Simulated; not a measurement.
**La2O3: deformation potentials from strained cells**

Wanted: volume and shear deformation potentials of La2O3, with elastic constants from the same runs. The cell was relaxed beforehand at this level; its volume lies 2.4 % under that of the starting entry.

Method: DFT PBEsol, scalar-relativistic, plane waves, PAW; PAW set soft_1.

### Step 1. Starting point

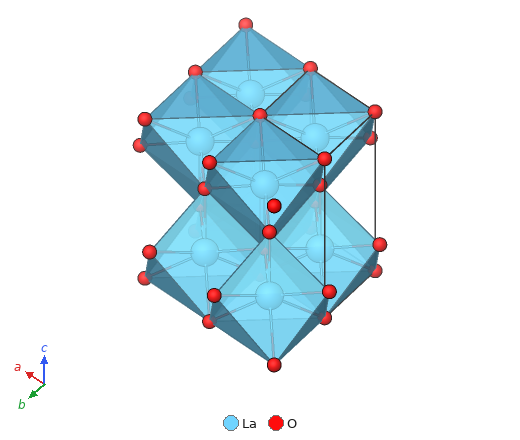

The starting structure, seen from a free direction (lanthanum blue, oxygen red). 2×2×1 cells are drawn. Bonds to atoms that aren't drawn are left out. Some periodic images of atoms are drawn too.

### Step 2. Tight relaxation

The runs that follow take small differences, which need a base closer to rest than an ordinary relaxation gives.

The input, input.yaml:

```yaml
crystal:
  lattice:
    - [3.9061756403, 0.0, 0.0]
    - [-1.9530878202, 3.3828473361, 0.0]
    - [0.0, 0.0, 6.040668547]
  atoms:
    - { symbol: La, position: [0.6666666667, 0.3333333333, 0.7546432928] }
    - { symbol: La, position: [0.3333333333, 0.6666666667, 0.2453567072] }
    - { symbol: O, position: [0.6666666667, 0.3333333333, 0.3539397783] }
    - { symbol: O, position: [0.3333333333, 0.6666666667, 0.6460602217] }
    - { symbol: O, position: [0.0, 0.0, 0.0] }
kpoints:
  mp_grid: { grid: [6, 6, 4] }
hamiltonian:
  xc: pbesol
  pseudopotentials: { kind: paw, paw: { folder: soft_1 }, xc_functional: pbe }
scf:
  occupations: { method: fixed }
output:
  forces: true
  stress: true
  eigenvalues: true
basis:
  ecutwfc: 600.0
relax:
  adjacent_minimum: "off"
  f_tol: 0.001
  max_steps: 60
  cell: { stress_tol: 0.01 }
```

Command:

```console
$ dft run input.yaml --threads 4 --pin off --max-ram 16384MiB --backend cpu --events-out ev --progress --plain --runs-dir out
```

Numbers of over 12 decimals in the logs are rounded to 6 here.

Log:

```text
Engine: dft, aarch64-unknown-linux-gnu
Pseudopotentials: kind: paw
Pseudopotential: La, paw, valence charge 11, recommended cutoff 420 eV (normal), soft_1/La.paw
Pseudopotential: O, paw, valence charge 6, recommended cutoff 420 eV (normal), soft_1/O.paw
Functional definition: PBEsol
  exchange = pbesol_x
  correlation = pbesol_c
Crystal: 5 atoms, lattice volume = 79.821 Å³
[...]
cell:  # Å, volume = 79.8219 Å³
    - [3.906377, 2.886911616525539e-11, 0]
    - [-1.953189, 3.383022, 0]
    - [0, 0, 6.040084]
  atoms:
    - { symbol: La, position: [0.666667, 0.333333, 0.754644] }
    - { symbol: La, position: [0.333333, 0.666667, 0.245356] }
    - { symbol: O, position: [0.666667, 0.333333, 0.353953] }
    - { symbol: O, position: [0.333333, 0.666667, 0.646047] }
    - { symbol: O, position: [0, 0, 0] }
[key lines of the parts left out:]
SCF converged after 5 iterations
Free energy (F): -14015.136202 eV
Fermi energy:    9.817874 eV
P = ⅓ Tr σ = -0.0023 GPa (-0.023 kbar)
```

Run time: 7.2 s. Hardware: 4 threads of Arm Neoverse V2, shared host; peak memory 0.48 GiB; 27 s of CPU time.

Little changed from the start: no atom moved by 0.005 Å and no cell edge by 0.1 %.

This step gave:

```
free energy                         : -14015.1362 eV
pressure                            : -0.002304 GPa
energy per atom                     : -2803.0272 eV
volume per atom                     : 15.96 Å³/atom
VBM k                               : 0, -0.5, -0.5
CBM k                               : 0.3333, 0.3333, 0
gap on the ground-state mesh        : 3.778 eV
direct gap on the ground-state mesh : 3.860 eV
```

### Step 3. Effective masses

The curvature is taken from levels at small steps around each extremum, in 13 directions and at two step lengths.

The input, input.yaml:

```yaml
crystal:
  lattice:
    - [3.9063772219, 0.0, 0.0]
    - [-1.953188611, 3.3830219109, 0.0]
    - [0.0, 0.0, 6.0400844777]
  atoms:
    - { symbol: La, position: [0.6666666667, 0.3333333333, 0.7546440693] }
    - { symbol: La, position: [0.3333333333, 0.6666666667, 0.2453559307] }
    - { symbol: O, position: [0.6666666667, 0.3333333333, 0.3539532044] }
    - { symbol: O, position: [0.3333333333, 0.6666666667, 0.6460467956] }
    - { symbol: O, position: [0.0, 0.0, 0.0] }
kpoints:
  mp_grid: { grid: [6, 6, 4] }
hamiltonian:
  xc: pbesol
  pseudopotentials: { kind: paw, paw: { folder: soft_1 }, xc_functional: pbe }
scf:
  occupations: { method: gaussian, width: 0.01 }
  n_extra_bands: 11
output:
  eigenvalues: true
  eigenstates:
    kpoints:
      - [0.333333333, 0.333333333, 0.0]
      - [0.338307087, 0.330846456, 0.0]
      - [0.333333333, 0.337640731, 0.0]
      - [0.333333333, 0.333333333, 0.007690474]
      - [0.336850308, 0.334620636, 0.0]
      - [0.336850308, 0.328529056, 0.0]
      - [0.336850308, 0.331574846, 0.005437987]
      - [0.336850308, 0.331574846, -0.005437987]
      [... 257 more points cut here ...]
basis:
  ecutwfc: 600.0
checkpoint:
  read: start.run
  write: ck
  compress: false
  write_wavefunctions: false
  write_every: 100000
```

Log:

```text
Warning: checkpoint.read: basis.xc_grid differs: saved 2, current 1 (points along each axis for each point of the dense box; where the key is left out runs that use forces, runs that use the stress, dielectric runs by a finite field, finite-displacement phonons, runs of phonons.displacement_patterns under a GGA or a meta-GGA, phonons by method: dfpt, dielectric runs by the response, runs on support functions, runs on [...]
[...]
--- Band table (eV; the first three rows and the last of 24) ---
  k-point 0: bands = [... 16 lower, 8.0541, 9.3838, 9.3838, 9.6605, 14.0756, 14.3617, 14.3617, 15.0307, ... 7 higher]
  k-point 1: bands = [... 16 lower, 8.4562, 9.3438, 9.4364, 9.4364, 14.2368, 14.4447, 14.4447, 15.0589, ... 7 higher]
  k-point 2: bands = [... 16 lower, 8.7473, 8.9498, 9.4971, 9.4971, 14.5009, 14.5226, 14.5226, 14.8258, ... 7 higher]
  k-point 23: bands = [... 16 lower, 9.2267, 9.5269, 9.5269, 9.6045, 14.0241, 14.6581, 14.7719, 14.7719, ... 7 higher]
[key lines of the parts left out:]
SCF converged after 2 iterations
Free energy (F): -14015.136225 eV
Fermi energy:    11.706833 eV
```

The job ended after 12 s (4 threads; peak memory 0.74 GiB).

Numbers from this step:

```
gap                             : 3.772 eV
least direct gap at the extrema : 3.860 eV
```

Principal masses from central differences at 0.008 and 0.03 1/Å; none where several bands meet, where no mass tensor could be fitted or where the gap at the point is too small for a parabola. Band extrema:

| band | point | k1 | k2 | k3 | valleys in the zone | degeneracy | E - E_VBM (eV) | direct gap there (eV) | m1 (m_e) | m2 (m_e) | m3 (m_e) | DOS mass of one valley (m_e) | conductivity mass (m_e) | non-parabolicity (1/eV) |
| --- | --- | --- | --- | --- | --- | --- | --- | --- | --- | --- | --- | --- | --- | --- |
| conduction | K | 0.3333 | 0.3333 | 0 | 2 | 1 | 3.772 | 3.86 | 1.32 | 1.35 | 1.35 | 1.34 | 1.34 | - |
| conduction | M | 0 | -0.5 | 0 | 3 | 1 | 3.791 | 4.116 | 0.671 | 2.66 | 3.74 | 1.88 | 1.41 | - |
| conduction | Γ | 0 | 0 | 0 | 1 | 1 | 4.252 | 4.415 | 0.82 | 0.82 | 1.24 | 0.942 | 0.925 | - |
| valence | (0.25,0.25,-0.5) | 0.2535 | 0.2535 | -0.5 | 6 | 1 | 0 | 4.408 | 1.08 | 1.3 | 4.12 | 1.79 | 1.55 | - |
| valence | L | 0 | -0.5 | -0.5 | 3 | 1 | -0.0058 | 4.4 | 1.02 | 2.62 | 3.94 | 2.19 | 1.86 | - |

The refined gap is 3.772 eV, 6 meV under the value on the ground-state mesh, which misses an extremum. Spin–orbit coupling is left out, and with these heavy atoms it can move the edges and change the masses.

### Step 4. Strained cell: uniform, +0.5 %

Uniform scaling of the cell gives the volume potentials and the stiffness against it.

The cell differs from the one that the last finished run ended in (a 3.906 → 3.926 Å, b 3.906 → 3.926 Å, c 6.040 → 6.070 Å).

The input, input.yaml:

```yaml
crystal:
  lattice:
    - [3.925909108, 0.0, 0.0]
    - [-1.962954554, 3.3999370205, 0.0]
    - [0.0, 0.0, 6.0702849001]
  atoms:
    - { symbol: La, position: [0.6666666667, 0.3333333333, 0.7546440693] }
    - { symbol: La, position: [0.3333333333, 0.6666666667, 0.2453559307] }
    - { symbol: O, position: [0.6666666667, 0.3333333333, 0.3539532044] }
    - { symbol: O, position: [0.3333333333, 0.6666666667, 0.6460467956] }
    - { symbol: O, position: [0.0, 0.0, 0.0] }
kpoints:
  mp_grid: { grid: [6, 6, 4] }
hamiltonian:
  xc: pbesol
  pseudopotentials: { kind: paw, paw: { folder: soft_1 }, xc_functional: pbe }
scf:
  occupations: { method: gaussian, width: 0.01 }
  n_extra_bands: 7
output:
  forces: true
  stress: true
  eigenvalues: true
  eigenstates:
    kpoints:
      - [0.333333333, 0.333333333, 0.0]
      - [0.5, 0.5, 0.0]
      - [0.0, 0.5, 0.0]
      - [0.5, 0.0, 0.0]
      - [0.0, 0.0, 0.0]
      - [0.493031723, 0.253484139, 0.5]
      - [-0.253484139, -0.253484139, 0.5]
      - [-0.253484139, -0.493031723, 0.5]
  write_potential: true
  volumetric_format: npy
basis:
  ecutwfc: 600.0
relax:
  adjacent_minimum: "off"
  f_tol: 0.002
  max_steps: 30
```

Log:

```text
[...]
--- Relaxed structure (5 steps of the walk, 4 accepted, 0 SCFs on fresh bases) ---
  F+E_penalty+E_count = -14015.12901311 eV   max|allowed force component| = 1.638e-4 eV/Å
  atoms:
    - { symbol: La, position: [0.666667, 0.333333, 0.753699] }
    - { symbol: La, position: [0.333333, 0.666667, 0.246301] }
    - { symbol: O, position: [0.666667, 0.333333, 0.354145] }
    - { symbol: O, position: [0.333333, 0.666667, 0.645855] }
    - { symbol: O, position: [0, 0, 0] }
[key lines of the parts left out:]
SCF converged after 4 iterations
Free energy (F): -14015.129013 eV
Fermi energy:    11.493891 eV
P = ⅓ Tr σ = -1.8871 GPa (-18.871 kbar)
```

Elapsed: 9.7 s, on 4 threads; peak memory 0.47 GiB.

Relaxation path:

| step | energy less that of the first step (eV) | largest force component (eV/Å) |
| --- | --- | --- |
| 1 | 0.0000 | 0.1157 |
| 2 | 0.0052 | 0.3419 |
| 3 | -0.0006 | 0.0127 |
| 4 | -0.0006 | 0.0031 |
| 5 | -0.0006 | 0.0002 |

Relaxation step 2 was tried and not accepted.

The run keeps the 12 symmetry operations that it works with, so distortions that break them were not tested.

Final coordinates:

```xyz
5
Lattice="3.9259 0.0000 0.0000 -1.9630 3.3999 0.0000 0.0000 0.0000 6.0703" Properties=species:S:1:pos:R:3 pbc="T T T"
La    1.9630    1.1333    4.5752
La    0.0000    2.2666    1.4951
O     1.9630    1.1333    2.1498
O     0.0000    2.2666    3.9205
O     0.0000    0.0000    0.0000
```

From the run's Fermi level; bands 1 to 20 are filled. Levels at the listed points:

| k1 | k2 | k3 | band 18 (eV) | band 19 (eV) | band 20 (eV) | band 21 (eV) | band 22 (eV) | band 23 (eV) |
| --- | --- | --- | --- | --- | --- | --- | --- | --- |
| 0.3333 | 0.3333 | 0 | -2.736 | -2.701 | -1.991 | 1.874 | 2.824 | 2.824 |
| 0.5 | 0.5 | 0 | -2.554 | -2.303 | -2.19 | 1.901 | 2.78 | 3.265 |
| 0 | 0.5 | 0 | -2.554 | -2.303 | -2.19 | 1.901 | 2.78 | 3.265 |
| 0.5 | 0 | 0 | -2.554 | -2.303 | -2.19 | 1.901 | 2.78 | 3.265 |
| 0 | 0 | 0 | -2.289 | -2.289 | -2.022 | 2.321 | 2.647 | 2.647 |
| 0.493 | 0.2535 | 0.5 | -2.469 | -2.214 | -1.881 | 2.489 | 2.781 | 2.882 |
| -0.2535 | -0.2535 | 0.5 | -2.469 | -2.214 | -1.881 | 2.489 | 2.781 | 2.882 |
| -0.2535 | -0.493 | 0.5 | -2.469 | -2.214 | -1.881 | 2.489 | 2.781 | 2.882 |

The pressure is -1.89 GPa.

First to last step the energy falls by 0.001 eV; the largest move, 0.006 Å, is that of La1 and 1 other atom alike.

### Step 5. Strained cell: uniform, -0.5 %

The same strain reversed: the difference of the two runs gives the linear term.

The cell differs from the one that the last finished run ended in (a 3.926 → 3.887 Å, b 3.926 → 3.887 Å, c 6.070 → 6.010 Å).

input.yaml: that of step 4 with these lines changed.

```diff
@@ -2,5 +2,5 @@
   lattice:
-    - [3.925909108, 0.0, 0.0]
-    - [-1.962954554, 3.3999370205, 0.0]
-    - [0.0, 0.0, 6.0702849001]
+    - [3.8868453358, 0.0, 0.0]
+    - [-1.9434226679, 3.3661068014, 0.0]
+    - [0.0, 0.0, 6.0098840553]
   atoms:
```

Log:

```text
[...]
Crystal: 5 atoms, lattice volume = 78.631 Å³
Basis set: ecut = 600 eV, 2659 PW (Γ), exchange–correlation on 64×64×100 points (8 copies of the dense FFT grid, shifted against one another)
Bands: 27, of which v1, the nominal top of the filled ones, is band 20 counted from 1 (19 counted from 0)
Symmetry: 12 space group operations
[...]
--- Relaxed structure (5 steps of the walk, 4 accepted, 0 SCFs on fresh bases) ---
  F+E_penalty+E_count = -14015.12879141 eV   max|allowed force component| = 1.676e-3 eV/Å
  atoms:
    - { symbol: La, position: [0.666667, 0.333333, 0.755557] }
    - { symbol: La, position: [0.333333, 0.666667, 0.244443] }
    - { symbol: O, position: [0.666667, 0.333333, 0.353862] }
    - { symbol: O, position: [0.333333, 0.666667, 0.646138] }
    - { symbol: O, position: [0, 0, 0.0] }
[key lines of the parts left out:]
SCF converged after 2 iterations
Free energy (F): -14015.128791 eV
Fermi energy:    11.924152 eV
P = ⅓ Tr σ = 2.0243 GPa (20.243 kbar)
```

Wall time 9.3 s (4 threads); peak memory 0.47 GiB; 35 s of CPU time.

Step by step:

| step | energy less that of the first step (eV) | largest force component (eV/Å) |
| --- | --- | --- |
| 1 | 0.0000 | 0.1212 |
| 2 | 0.0045 | 0.3254 |
| 3 | -0.0006 | 0.0118 |
| 4 | -0.0007 | 0.0017 |
| 5 | -0.0007 | 0.0017 |

Relaxation step 2 was tried and not accepted.

The run keeps the 12 symmetry operations that it works with, so distortions that break them were not tested.

Final coordinates:

```xyz
5
Lattice="3.8868 0.0000 0.0000 -1.9434 3.3661 0.0000 0.0000 0.0000 6.0099" Properties=species:S:1:pos:R:3 pbc="T T T"
La    1.9434    1.1220    4.5408
La    0.0000    2.2441    1.4691
O     1.9434    1.1220    2.1267
O     0.0000    2.2441    3.8832
O     0.0000    0.0000    0.0000
```

From the run's Fermi level; bands 1 to 20 are filled. Levels at the listed points:

| k1 | k2 | k3 | band 18 (eV) | band 19 (eV) | band 20 (eV) | band 21 (eV) | band 22 (eV) | band 23 (eV) |
| --- | --- | --- | --- | --- | --- | --- | --- | --- |
| 0.3333 | 0.3333 | 0 | -2.803 | -2.799 | -1.95 | 1.904 | 2.875 | 2.875 |
| 0.5 | 0.5 | 0 | -2.561 | -2.314 | -2.224 | 1.913 | 2.858 | 3.388 |
| 0 | 0.5 | 0 | -2.561 | -2.314 | -2.224 | 1.913 | 2.858 | 3.388 |
| 0.5 | 0 | 0 | -2.561 | -2.314 | -2.224 | 1.913 | 2.858 | 3.388 |
| 0 | 0 | 0 | -2.357 | -2.357 | -2.071 | 2.415 | 2.661 | 2.661 |
| 0.493 | 0.2535 | 0.5 | -2.506 | -2.241 | -1.883 | 2.559 | 2.835 | 2.961 |
| -0.2535 | -0.2535 | 0.5 | -2.506 | -2.241 | -1.883 | 2.559 | 2.835 | 2.961 |
| -0.2535 | -0.493 | 0.5 | -2.506 | -2.241 | -1.883 | 2.559 | 2.835 | 2.961 |

The pressure is 2.02 GPa.

From the first step to the last the energy fell by 0.001 eV, and the largest move was 0.005 Å (La1 and 1 other atom alike).

### Step 6. Strained cell: along x, +0.5 %

A stretch along x gives the potentials and stresses for that axis.

The cell differs from the one that the last finished run ended in (a 3.887 → 3.926 Å, b 3.887 → 3.911 Å, c 6.010 → 6.040 Å).

input.yaml: that of step 5 with these lines changed.

```diff
@@ -2,5 +2,5 @@
   lattice:
-    - [3.8868453358, 0.0, 0.0]
-    - [-1.9434226679, 3.3661068014, 0.0]
-    - [0.0, 0.0, 6.0098840553]
+    - [3.925909108, 0.0, 0.0]
+    - [-1.962954554, 3.3830219109, 0.0]
+    - [0.0, 0.0, 6.0400844777]
   atoms:
```

Log:

```text
[...]
Crystal: 5 atoms, lattice volume = 80.221 Å³
Basis set: ecut = 600 eV, 2675 PW (Γ), exchange–correlation on 64×64×100 points (8 copies of the dense FFT grid, shifted against one another)
Bands: 27, of which v1, the nominal top of the filled ones, is band 20 counted from 1 (19 counted from 0)
Symmetry: 4 space group operations
[...]
--- Relaxed structure (4 steps of the walk, 3 accepted, 0 SCFs on fresh bases) ---
  F+E_penalty+E_count = -14015.13486666 eV   max|allowed force component| = 2.458e-4 eV/Å
  atoms:
    - { symbol: La, position: [0.667238, 0.334475, 0.754424] }
    - { symbol: La, position: [0.332762, 0.665525, 0.245576] }
    - { symbol: O, position: [0.666911, 0.333821, 0.353802] }
    - { symbol: O, position: [0.333089, 0.666179, 0.646198] }
    - { symbol: O, position: [0.0, 0.0, 0.0] }
[key lines of the parts left out:]
SCF converged after 6 iterations
Free energy (F): -14015.134867 eV
Fermi energy:    11.636138 eV
P = ⅓ Tr σ = -0.7129 GPa (-7.129 kbar)
```

Elapsed: 15 s, on 4 threads; peak memory 0.53 GiB.

No atom moved by 0.005 Å in the relaxation.

From the run's Fermi level; bands 1 to 20 are filled. Levels at the listed points:

| k1 | k2 | k3 | band 18 (eV) | band 19 (eV) | band 20 (eV) | band 21 (eV) | band 22 (eV) | band 23 (eV) |
| --- | --- | --- | --- | --- | --- | --- | --- | --- |
| 0.3333 | 0.3333 | 0 | -2.754 | -2.723 | -1.985 | 1.879 | 2.838 | 2.842 |
| 0.5 | 0.5 | 0 | -2.562 | -2.311 | -2.203 | 1.903 | 2.801 | 3.305 |
| 0 | 0.5 | 0 | -2.553 | -2.306 | -2.191 | 1.914 | 2.808 | 3.299 |
| 0.5 | 0 | 0 | -2.562 | -2.311 | -2.203 | 1.903 | 2.801 | 3.305 |
| 0 | 0 | 0 | -2.311 | -2.31 | -2.038 | 2.352 | 2.627 | 2.655 |
| 0.493 | 0.2535 | 0.5 | -2.484 | -2.226 | -1.892 | 2.499 | 2.799 | 2.908 |
| -0.2535 | -0.2535 | 0.5 | -2.477 | -2.221 | -1.878 | 2.516 | 2.801 | 2.909 |
| -0.2535 | -0.493 | 0.5 | -2.477 | -2.221 | -1.878 | 2.516 | 2.801 | 2.909 |

### Step 7. Strained cell: along x, -0.5 %

The same strain reversed: the difference of the two runs gives the linear term.

The cell differs from the one that the last finished run ended in (a 3.926 → 3.887 Å, b 3.911 → 3.902 Å, γ 120.1 → 119.9°).

input.yaml: that of step 6 with these lines changed.

```diff
@@ -2,4 +2,4 @@
   lattice:
-    - [3.925909108, 0.0, 0.0]
-    - [-1.962954554, 3.3830219109, 0.0]
+    - [3.8868453358, 0.0, 0.0]
+    - [-1.9434226679, 3.3830219109, 0.0]
     - [0.0, 0.0, 6.0400844777]
```

Log:

```text
[...]
Crystal: 5 atoms, lattice volume = 79.423 Å³
Basis set: ecut = 600 eV, 2659 PW (Γ), exchange–correlation on 64×64×100 points (8 copies of the dense FFT grid, shifted against one another)
Bands: 27, of which v1, the nominal top of the filled ones, is band 20 counted from 1 (19 counted from 0)
Symmetry: 4 space group operations
[...]
--- Relaxed structure (4 steps of the walk, 3 accepted, 0 SCFs on fresh bases) ---
  F+E_penalty+E_count = -14015.13484929 eV   max|allowed force component| = 2.391e-4 eV/Å
  atoms:
    - { symbol: La, position: [0.666107, 0.332213, 0.754854] }
    - { symbol: La, position: [0.333893, 0.667787, 0.245146] }
    - { symbol: O, position: [0.666413, 0.332826, 0.354120] }
    - { symbol: O, position: [0.333587, 0.667174, 0.645880] }
    - { symbol: O, position: [0, 0.0, 0.0] }
[key lines of the parts left out:]
SCF converged after 6 iterations
Free energy (F): -14015.134849 eV
Fermi energy:    11.778719 eV
P = ⅓ Tr σ = 0.7306 GPa (7.306 kbar)
```

Wall time 15 s (4 threads); peak memory 0.52 GiB.

Hardly anything moved in the relaxation; the energy changed by under 0.2 meV an atom.

From the run's Fermi level; bands 1 to 20 are filled. Levels at the listed points:

| k1 | k2 | k3 | band 18 (eV) | band 19 (eV) | band 20 (eV) | band 21 (eV) | band 22 (eV) | band 23 (eV) |
| --- | --- | --- | --- | --- | --- | --- | --- | --- |
| 0.3333 | 0.3333 | 0 | -2.78 | -2.77 | -1.958 | 1.899 | 2.858 | 2.862 |
| 0.5 | 0.5 | 0 | -2.552 | -2.309 | -2.211 | 1.912 | 2.837 | 3.346 |
| 0 | 0.5 | 0 | -2.563 | -2.313 | -2.226 | 1.901 | 2.829 | 3.353 |
| 0.5 | 0 | 0 | -2.552 | -2.309 | -2.211 | 1.912 | 2.837 | 3.346 |
| 0 | 0 | 0 | -2.336 | -2.336 | -2.055 | 2.384 | 2.654 | 2.683 |
| 0.493 | 0.2535 | 0.5 | -2.491 | -2.23 | -1.874 | 2.55 | 2.818 | 2.936 |
| -0.2535 | -0.2535 | 0.5 | -2.497 | -2.235 | -1.889 | 2.532 | 2.817 | 2.934 |
| -0.2535 | -0.493 | 0.5 | -2.497 | -2.235 | -1.889 | 2.532 | 2.817 | 2.934 |

[end of part 1 of 2]

[Launcher and loader lines and one remark on files are left out of these logs.]

[Logs are printed without paths, hosts, clocks, repeated set-up lines and the standing remarks that a program may print on its own settings, such as how far it seeks lower states.]

[Hosts, paths, dates, database ids (printed as entryN), source tags and the programs' standing remarks are cut or masked in the printed files.]
